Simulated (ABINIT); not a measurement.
**BN (P6_3mc): G0W0 in ABINIT against the plane-wave cutoff**

Wanted: the cheapest plane-wave cutoff that holds the gap of BN (P6_3mc).

Main program and level: ABINIT 10.8.3; PBEsol and many-body steps on it, plane waves.

The database entry behind the starting cell has ideal inner coordinates that were not refined, so it need not match the best structure at ambient conditions.

## 1. Set-up

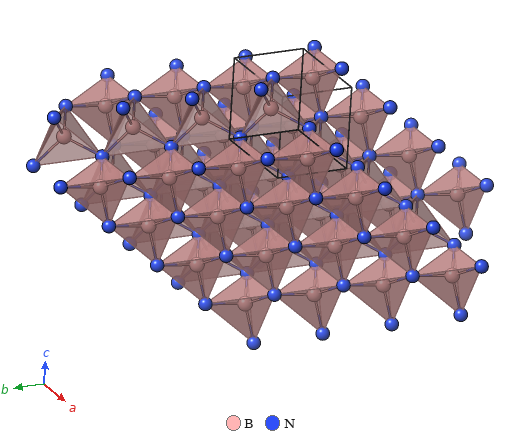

The starting structure, seen from a free direction (boron pink, nitrogen blue). 4×4×1 cells are drawn. Some periodic images of atoms are drawn too.

The cell and positions come from the Crystallography Open Database and are kept as given unless a step says otherwise. This is not the form that BN usually takes at ambient conditions.

## 2. Empty states on the mesh, 3×3×2 mesh, 53 bands

This step: ABINIT 10.8.3; DFT, PBEsol, plane waves, norm-conserving pseudopotentials.

The sums over transitions need many empty states on a uniform mesh; this step solves for them.

Contents of run.abi:

```
acell 3*1.0 Angstrom
rprim 
  2.536000000002 -0.000000000000 0.000000000000
  -1.268000000000 2.196240423999 0.000000000000
  0.000000000000 0.000000000000 4.199000000000
ntypat 2
znucl 5 7
natom 4
typat 1 1 2 2
xred 
  0.666666666667 0.333333333333 0.000000000000
  0.333333333333 0.666666666667 0.500000000000
  0.666666666667 0.333333333333 0.375000000000
  0.333333333333 0.666666666667 0.875000000000
pp_dirpath "pseudos"
pseudos "B.upf, N.upf"
ecut 36
ngkpt 3 3 2
nshiftk 1
shiftk 0 0 0
kptopt 1
chksymbreak 0
irdden 1
istwfk *1
nband 53
prtvol 0
optdriver 6
gwr_task "HDIAGO"
paral_kgb 0
occopt 1
indata_prefix "in"
outdata_prefix "out"
tmpdata_prefix "tmp"
```

The run is started by

```bash
$ OMP_NUM_THREADS=1 mpirun -n 4 abinit run.abi > log
```

Numbers of over 12 decimals in the logs are rounded to 6 here.

Output:

```text
.Version 10.8.3 of ABINIT. v10.8.2 released Aug 2026.

 Symmetries : space group P6_3 m c (#186); Bravais hP (primitive hexag.)
[... echo of the input left out ...]
== DATASET  1 ==================================================================
-   mpi_nproc: 4, omp_nthreads: 1 (-1 if OMP is not activated)

--- !DatasetInfo
iteration_state: {dtset: 1, }
dimensions: {natom: 4, nkpt: 6, mband: 53, nsppol: 1, nspinor: 1, nspden: 1, mpw: 1677, }
cutoff_energies: {ecut:  36.0, pawecutdg:  -1.0, }
[...]
Indirect band gap semiconductor
 Fundamental gap:     5.041 (eV)
   VBM:     8.522 (eV) at k: [ 0.0000E+00,  0.0000E+00,  0.0000E+00]
   CBM:    13.563 (eV) at k: [ 3.3333E-01,  3.3333E-01,  0.0000E+00]
 Direct gap:         8.446 (eV) at k: [ 0.0000E+00,  0.0000E+00,  0.0000E+00]

== END DATASET(S) ==============================================================
================================================================================

 -outvars: echo values of variables after computation  --------
           etotal      0.0000000000E+00
            nband          53
             nkpt           6
          spgroup         186
 [... the other variables as echoed above ...]

 Calculation completed.
```

Elapsed: 17 s, on 4 MPI ranks of Arm Neoverse N1, shared host; peak memory 0.8 GiB.

Numbers from this step:

* gap: 5.041 eV
* k of the valence top: 0, 0, 0
* k of the conduction bottom: 0.3333, 0.3333, 0
* least direct gap: 8.446 eV
* k points computed: 6
* lowest point of the top converged band, above the valence top: 63.4194 eV

On this mesh the gap is 5.041 eV.

The density comes from a self-consistent run that is not shown.

## 3. Empty states on the mesh, 3×3×2 mesh, 21 bands

Changes to run.abi since step 2:

```diff
@@ -16,3 +16,3 @@
 pseudos "B.upf, N.upf"
-ecut 36
+ecut 22
 ngkpt 3 3 2
@@ -22,10 +22,10 @@
 chksymbreak 0
+iscf -2
 irdden 1
 istwfk *1
-nband 53
+nband 21
+nbdbuf 4
+tolwfr 1e-09
+nstep 60
 prtvol 0
-optdriver 6
-gwr_task "HDIAGO"
-paral_kgb 0
-occopt 1
 indata_prefix "in"
```

Output:

```text
.Version 10.8.3 of ABINIT. v10.8.2 released Aug 2026.

 Symmetries : space group P6_3 m c (#186); Bravais hP (primitive hexag.)
[... echo of the input left out ...]
== DATASET  1 ==================================================================
-   mpi_nproc: 4, omp_nthreads: 1 (-1 if OMP is not activated)

--- !DatasetInfo
iteration_state: {dtset: 1, }
dimensions: {natom: 4, nkpt: 6, mband: 21, nsppol: 1, nspinor: 1, nspden: 1, mpw: 801, }
cutoff_energies: {ecut:  22.0, pawecutdg:  -1.0, }
[...]
-0.44214   -0.28660   -0.09434    0.23646    0.23646    0.30722    0.31802    0.31802
   0.62746    0.62746    0.63302    0.66958    0.71515    0.75994    0.75994    0.91357
   1.10727    1.11201    1.11201    1.20651    1.26664
 prteigrs : prtvol=0 or 1, do not print more k-points.

== END DATASET(S) ==============================================================
================================================================================

 -outvars: echo values of variables after computation  --------
            nband          21
             nkpt           6
          spgroup         186
 [... the other variables as echoed above ...]

 Calculation completed.
```

The job ended after 3.2 s (4 MPI ranks; peak memory 0.22 GiB; 12 s of CPU time).

This step gave:

```
gap                                                           : 4.954 eV
k of the valence top                                          : 0, 0, 0
k of the conduction bottom                                    : 0.3333, 0.3333, 0
least direct gap                                              : 8.420 eV
k points computed                                             : 6
lowest point of the top converged band, above the valence top : 17.49 eV
```

On this mesh the gap is 4.954 eV.

## 4. Empty states on the mesh, 3×3×2 mesh, 21 bands

Changes to run.abi since step 3:

```diff
@@ -16,3 +16,3 @@
 pseudos "B.upf, N.upf"
-ecut 22
+ecut 29
 ngkpt 3 3 2
```

Output:

```text
.Version 10.8.3 of ABINIT. v10.8.2 released Aug 2026.

 Symmetries : space group P6_3 m c (#186); Bravais hP (primitive hexag.)
[... echo of the input left out ...]
== DATASET  1 ==================================================================
-   mpi_nproc: 4, omp_nthreads: 1 (-1 if OMP is not activated)

--- !DatasetInfo
iteration_state: {dtset: 1, }
dimensions: {natom: 4, nkpt: 6, mband: 21, nsppol: 1, nspinor: 1, nspden: 1, mpw: 1184, }
cutoff_energies: {ecut:  29.0, pawecutdg:  -1.0, }
[...]
-0.44139   -0.28521   -0.09463    0.23460    0.23460    0.30452    0.31383    0.31383
   0.62402    0.62402    0.63007    0.66940    0.71381    0.75472    0.75472    0.90835
   1.10641    1.11124    1.11124    1.20320    1.26322
 prteigrs : prtvol=0 or 1, do not print more k-points.

== END DATASET(S) ==============================================================
================================================================================

 -outvars: echo values of variables after computation  --------
            nband          21
             nkpt           6
          spgroup         186
 [... the other variables as echoed above ...]

 Calculation completed.
```

It took 3.4 s on 4 MPI ranks; peak memory 0.22 GiB; 13 s of CPU time.

Numbers from this step:

| Quantity | Value |
| --- | --- |
| gap | 5.029 eV |
| k of the valence top | 0, 0, 0 |
| k of the conduction bottom | 0.3333, 0.3333, 0 |
| least direct gap | 8.441 eV |
| k points computed | 6 |
| lowest point of the top converged band, above the valence top | 17.51 eV |

On this mesh the gap is 5.029 eV.

## 5. Empty states on the mesh, 3×3×2 mesh, 21 bands

Changes to run.abi since step 4:

```diff
@@ -16,3 +16,3 @@
 pseudos "B.upf, N.upf"
-ecut 29
+ecut 45
 ngkpt 3 3 2
```

Output:

```text
.Version 10.8.3 of ABINIT. v10.8.2 released Aug 2026.

 Symmetries : space group P6_3 m c (#186); Bravais hP (primitive hexag.)
[... echo of the input left out ...]
== DATASET  1 ==================================================================
-   mpi_nproc: 4, omp_nthreads: 1 (-1 if OMP is not activated)

--- !DatasetInfo
iteration_state: {dtset: 1, }
dimensions: {natom: 4, nkpt: 6, mband: 21, nsppol: 1, nspinor: 1, nspden: 1, mpw: 2280, }
cutoff_energies: {ecut:  45.0, pawecutdg:  -1.0, }
[...]
-0.44124   -0.28496   -0.09465    0.23440    0.23440    0.30391    0.31319    0.31319
   0.62354    0.62354    0.62965    0.66948    0.71369    0.75412    0.75412    0.90742
   1.10629    1.11112    1.11112    1.20258    1.26157
 prteigrs : prtvol=0 or 1, do not print more k-points.

== END DATASET(S) ==============================================================
================================================================================

 -outvars: echo values of variables after computation  --------
            nband          21
             nkpt           6
          spgroup         186
 [... the other variables as echoed above ...]

 Calculation completed.
```

Elapsed: 4.6 s, on 4 MPI ranks; peak memory 0.24 GiB; 18 s of CPU time.

This step gave:

```yaml
gap: 5.040 eV
k_of_the_valence_top: 0, 0, 0
k_of_the_conduction_bottom: 0.3333, 0.3333, 0
least_direct_gap: 8.445 eV
k_points_computed: 6
lowest_point_of_the_top_converged_band_above_the_valence_top: 17.51 eV
```

On this mesh the gap is 5.040 eV.

## 6. Screening, 3×3×2 mesh, 17 bands, screening to 106.1 eV

The RPA dielectric matrix is built and inverted for each q.

This step: RPA screening on PBEsol, plane waves, norm-conserving pseudopotentials.

Changes to run.abi since step 5:

```diff
@@ -16,3 +16,3 @@
 pseudos "B.upf, N.upf"
-ecut 45
+ecut 22
 ngkpt 3 3 2
@@ -22,10 +22,11 @@
 chksymbreak 0
-iscf -2
-irdden 1
 istwfk *1
-nband 21
-nbdbuf 4
-tolwfr 1e-09
-nstep 60
-prtvol 0
+occopt 1
+irdwfk 1
+optdriver 3
+nband 17
+ecuteps 3.9
+inclvkb 2
+awtr 1
+symchi 1
 indata_prefix "in"
```

Output:

```text
.Version 10.8.3 of ABINIT. v10.8.2 released Aug 2026.

 Symmetries : space group P6_3 m c (#186); Bravais hP (primitive hexag.)
[... echo of the input left out ...]
== DATASET  1 ==================================================================
-   mpi_nproc: 4, omp_nthreads: 1 (-1 if OMP is not activated)

--- !DatasetInfo
iteration_state: {dtset: 1, }
dimensions: {natom: 4, nkpt: 6, mband: 17, nsppol: 1, nspinor: 1, nspden: 1, mpw: 801, }
cutoff_energies: {ecut:  22.0, pawecutdg:  -1.0, }
electrons: {nelect:   1.60000000E+01, charge:   0.00000000E+00, occopt:   1.00000000E+00, tsmear:   1.00000000E-02, }

 SCREENING: Calculation of the susceptibility and dielectric matrices

 Based on a program developped by R.W. Godby, V. Olevano, G. Onida, and L. Reining.
 Incorporated in ABINIT by V. Olevano, G.-M. Rignanese, and M. Torrent.
.Using double precision arithmetic ; gwpc =  8

[... cell and pseudopotentials left out ...]
--------------------------------------------------------------------------------

 ==== K-mesh for the wavefunctions ====
 Number of points in the irreducible wedge :     6
[... list of points left out ...]
 Together with 12 symmetry operations and time-reversal symmetry
 yields    18 points in the full Brillouin Zone.

 ==== Q-mesh for the screening function ====
 Number of points in the irreducible wedge :     6
[... list of points left out ...]
 Together with 12 symmetry operations and time-reversal symmetry
 yields    18 points in the full Brillouin Zone.

 setmesh: FFT mesh size selected  =    15x   15x   24
          total number of points  =         5400

 vcoul_init : cutoff-mode = AUXILIARY_FUNCTION
 q-points for optical limit:   1
     1)      0.000010    0.000020    0.000030

- screening: taking advantage of time-reversal symmetry
- Maximum band index for partially occupied states nbvw = 8
- Remaining bands to be divided among processors   nbcw = 9
- Number of bands treated by each node ~2

 Number of electrons calculated from density =   16.0000; Expected =   16.0000
 average of density, n =  0.101379
 r_s =    1.3304
 omega_plasma =   30.7135 [eV]

 calculating chi0 at frequencies [eV] :
  1    0.000000E+00    0.000000E+00
  2    0.000000E+00    3.071353E+01

--------------------------------------------------------------------------------
  q-point number  1        q = ( 0.000000, 0.000000, 0.000000) [r.l.u.]
--------------------------------------------------------------------------------
[... chi0 elements left out ...]
 For q-point:  0.000010 0.000020 0.000030
  dielectric constant =   5.1633
  dielectric constant without local fields =   5.3686

  Average fulfillment of the sum rule on Im[epsilon] for q-point    1 :     24.64  [%]
[... wings left out ...]
  q-point number  2        q = ( 0.333333, 0.000000, 0.000000) [r.l.u.]
--------------------------------------------------------------------------------
[... chi0 elements left out ...]
  Average fulfillment of the sum rule on Im[epsilon] for q-point    2 :     36.45  [%]

 [... 4 further q-points ...]
```

It took 2.8 s on 4 MPI ranks; peak memory 0.07 GiB; 11 s of CPU time.

Numbers from this step:

| Property | Result |
| --- | --- |
| ε∞ with local fields, on this mesh, along the program's q direction | 5.163 |
| the same without local fields | 5.369 |
| plasma frequency | 30.71 eV |
| plane waves in the screening matrix | 55 |

Local fields lower ε∞ by 4 %. On a Γ-centred mesh this coarse the value itself is usually too large, while a short band sum pulls it down.

## 7. 22 Ha

This step: G0W0 on PBEsol, plane waves, norm-conserving pseudopotentials.

Changes to run.abi since step 6:

```diff
@@ -25,8 +25,17 @@
 irdwfk 1
-optdriver 3
+optdriver 4
 nband 17
+gwcalctyp 0
+ecutsigx 22
+symsigma 1
+nkptgw 2
+kptgw 
+  0.0000000000 0.0000000000 0.0000000000
+  0.3333333333 0.3333333333 0.0000000000
+bdgw 
+  7 10
+  7 11
 ecuteps 3.9
-inclvkb 2
-awtr 1
-symchi 1
+irdscr 1
+ppmodel 1
 indata_prefix "in"
```

Output:

```text
.Version 10.8.3 of ABINIT. v10.8.2 released Aug 2026.

 Symmetries : space group P6_3 m c (#186); Bravais hP (primitive hexag.)
[... echo of the input left out ...]
== DATASET  1 ==================================================================
-   mpi_nproc: 4, omp_nthreads: 1 (-1 if OMP is not activated)

--- !DatasetInfo
iteration_state: {dtset: 1, }
dimensions: {natom: 4, nkpt: 6, mband: 17, nsppol: 1, nspinor: 1, nspden: 1, mpw: 801, }
cutoff_energies: {ecut:  22.0, pawecutdg:  -1.0, }
electrons: {nelect:   1.60000000E+01, charge:   0.00000000E+00, occopt:   1.00000000E+00, tsmear:   1.00000000E-02, }

 SIGMA: Calculation of the GW corrections

 Based on a program developped by R.W. Godby, V. Olevano, G. Onida, and L. Reining.
 Incorporated in ABINIT by V. Olevano, G.-M. Rignanese, and M. Torrent.
.Using double precision arithmetic ; gwpc =  8

[... cell and pseudopotentials left out ...]
--------------------------------------------------------------------------------

 ==== K-mesh for the wavefunctions ====
 Number of points in the irreducible wedge :     6
[... list of points left out ...]
 Together with 12 symmetry operations and time-reversal symmetry
 yields    18 points in the full Brillouin Zone.

 ==== Q-mesh for screening function ====
 Number of points in the irreducible wedge :     6
[... list of points left out ...]
 Together with 12 symmetry operations and time-reversal symmetry
 yields    18 points in the full Brillouin Zone.

 vcoul_init : cutoff-mode = AUXILIARY_FUNCTION
 q-points for optical limit:   1
     1)      0.000010    0.000020    0.000030
 setmesh: FFT mesh size selected  =    18x   18x   36
          total number of points  =        11664

 Number of electrons calculated from density =   16.0000; Expected =   16.0000
 average of density, n =  0.101379
 r_s =    1.3304
 omega_plasma =   30.7135 [eV]

 === KS Band Gaps ===
  >>>> For spin  1
   Minimum direct gap =   8.4203 [eV], located at k-point      :   0.0000  0.0000  0.0000
   Fundamental gap    =   4.9539 [eV], Top of valence bands at :   0.0000  0.0000  0.0000
                                       Bottom of conduction at :   0.3333  0.3333  0.0000
 SIGMA fundamental parameters:
 PLASMON POLE MODEL  1
 number of plane-waves for SigmaX                  761
 number of plane-waves for SigmaC and W             55
 number of plane-waves for wavefunctions           761
 number of bands                                    17
 number of independent spin polarizations            1
 number of spinorial components                      1
 number of k-points in IBZ                           6
 number of q-points in IBZ                           6
 number of symmetry operations                      12
 number of k-points in BZ                           18
 number of q-points in BZ                           18
 number of frequencies for dSigma/dE                 9
 frequency step for dSigma/dE [eV]                0.25
 number of omega for Sigma on real axis              0
 max omega for Sigma on real axis  [eV]           0.00
 zcut for avoiding poles [eV]                     0.10

 EPSILON^-1 parameters (SCR file):
 dimension of the eps^-1 matrix on file             55
 dimension of the eps^-1 matrix used                55
 number of plane-waves for wavefunctions           761
 number of bands                                    17
 number of q-points in IBZ                           6
 number of frequencies                               2
 number of real frequencies                          1
 number of imag frequencies                          1

 matrix elements of self-energy operator (all in [eV])

 Perturbative Calculation

--- !SelfEnergy_ee
iteration_state: {dtset: 1, }
kpoint     : [   0.000,    0.000,    0.000, ]
spin       : 1
KS_gap     :    8.420
QP_gap     :   10.940
Delta_QP_KS:    2.520
data: !SigmaeeData |
     Band     E0 <VxcDFT>   SigX SigC(E0)      Z dSigC/dE  Sig(E)    E-E0       E
        7   8.654 -18.472 -22.149   4.144   0.838  -0.194 -18.081   0.391   9.044
        8   8.654 -18.472 -22.149   4.144   0.838  -0.194 -18.081   0.391   9.044
        9  17.074 -13.574  -6.757  -3.428   0.859  -0.164 -10.663   2.910  19.984
       10  17.074 -13.574  -6.757  -3.428   0.859  -0.164 -10.663   2.910  19.984

--- !SelfEnergy_ee
iteration_state: {dtset: 1, }
kpoint     : [   0.333,    0.333,    0.000, ]
spin       : 1
KS_gap     :   10.546
QP_gap     :   13.065
Delta_QP_KS:    2.518
data: !SigmaeeData |
     Band     E0 <VxcDFT>   SigX SigC(E0)      Z dSigC/dE  Sig(E)    E-E0       E
        7   3.061 -16.089 -20.989   4.612   0.820  -0.219 -16.325  -0.236   2.825
        8   3.061 -16.089 -20.989   4.612   0.820  -0.219 -16.325  -0.236   2.825
        9  13.608 -12.041  -6.370  -3.048   0.871  -0.149  -9.758   2.283  15.890
       10  22.204 -15.714  -7.492  -4.220   0.829  -0.206 -12.395   3.319  25.523
       11  22.204 -15.714  -7.492  -4.220   0.829  -0.206 -12.395   3.319  25.523

== END DATASET(S) ==============================================================
================================================================================

 -outvars: echo values of variables after computation  --------
           etotal      0.0000000000E+00
            nband          17
             nkpt           6
          spgroup         186
 [... the other variables as echoed above ...]

 Calculation completed.
```

Run time: 2.8 s. Hardware: 4 MPI ranks; peak memory 0.07 GiB.

Numbers from this step:

* G0W0 gap on the points computed: 6.846 eV
* starting gap on the mesh: 4.954 eV
* k of the valence top: 0, 0, 0
* k of the conduction bottom: 0.3333, 0.3333, 0
* Z at the valence top: 0.838
* Z at the conduction bottom: 0.871
* least direct G0W0 gap on the computed points: 10.94 eV

[end of part 1 of 2]

[Paths, hosts, dates, memory and timing lines, banners, echoed tables and standing remarks are left out of the program output.]

[Logs are printed without paths, hosts, clocks, repeated set-up lines and the standing remarks that a program may print on its own settings, such as how far it seeks lower states.]

[Runs of the session that timed out or met a known fault of the program may be left out.]

[Hosts, paths, dates, database ids (printed as entryN), source tags and the programs' standing remarks are cut or masked in the printed files.]

[G0W0 gaps are taken among the corrected bands and points alone; a level outside them can change the order at an edge.]

[Where the unnamed code stands beside ABINIT at settings called matched, ABINIT's density can come from a denser mesh and the files from another edition; pairs whose starting gaps differed by over 0.03 eV were left out, so agreement reads better than it is.]
